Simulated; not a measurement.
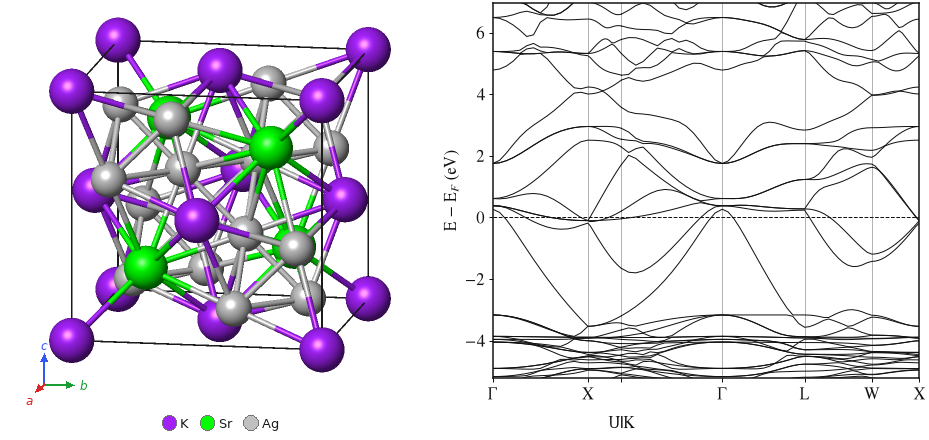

Band structure of KSrAg₄, space group F-43m (No. 216), 6 atoms in the cell, beside the structure. Level of theory: DFT PBEsol, scalar-relativistic, plane waves, PAW, no spin polarisation, 8×8×8 k mesh, Gaussian smearing of 0.1 eV. Energies are counted from the Fermi level.

A metal: 5 bands cross the Fermi level along this path. Bands cross the Fermi level on every line of the path. At W the nearest levels lie 1.20 eV below and 1.63 eV above the Fermi level.

The structure is an invented one, so it need not be a known or stable phase.

The PBEsol single point behind this (6 atoms in its input) took 64 s on one thread of Intel Xeon 6975P-C (Granite Rapids), with a peak memory of 0.75 GiB. The host was shared, and the program was a development build.
